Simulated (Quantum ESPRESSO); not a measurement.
# Structure of LaMg

LaMg (space group Pm3̄m, No. 221); a = 3.911 Å. This is the relaxed structure, by PBEsol in Quantum ESPRESSO.

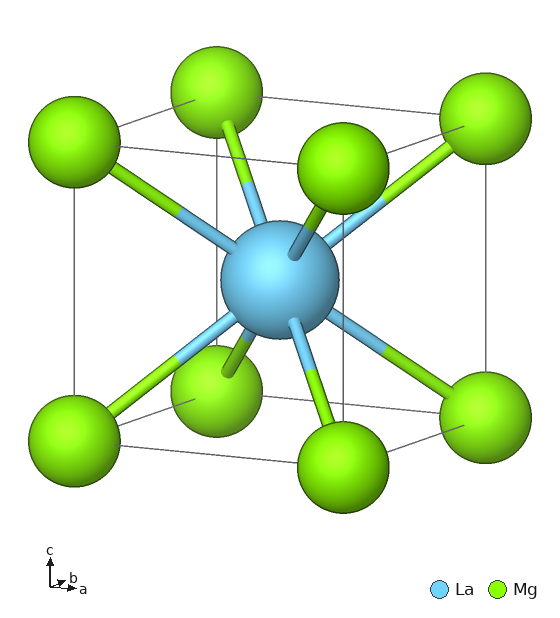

An atom on a face belongs half to this cell, one on an edge a quarter and one at a corner an eighth, since the neighbouring cells share it. That gives:

| element | place | drawn | share of each | atoms |
| --- | --- | --- | --- | --- |
| La | inside | 1 | 1 | 1 |
| Mg | at a corner | 8 | 1/8 | 1 |

So the cell holds 1 La and 1 Mg, which is one formula unit of LaMg.

Its volume is 59.81 Å³ and the atoms in it weigh 163.21 u, so the density is 163.21 × 1.6605 / 59.81 = 4.53 g/cm³.

Cost of the run (Quantum ESPRESSO's pw.x, cell relaxation, PBEsol, spin-orbit, LaMg, 2 atoms, k-mesh 8×8×8, cutoff 1496.6 eV): 7.3 min of wall time on 8 MPI ranks of Arm Neoverse V1, shared host.

[This study's Quantum ESPRESSO runs used version 7.5.]
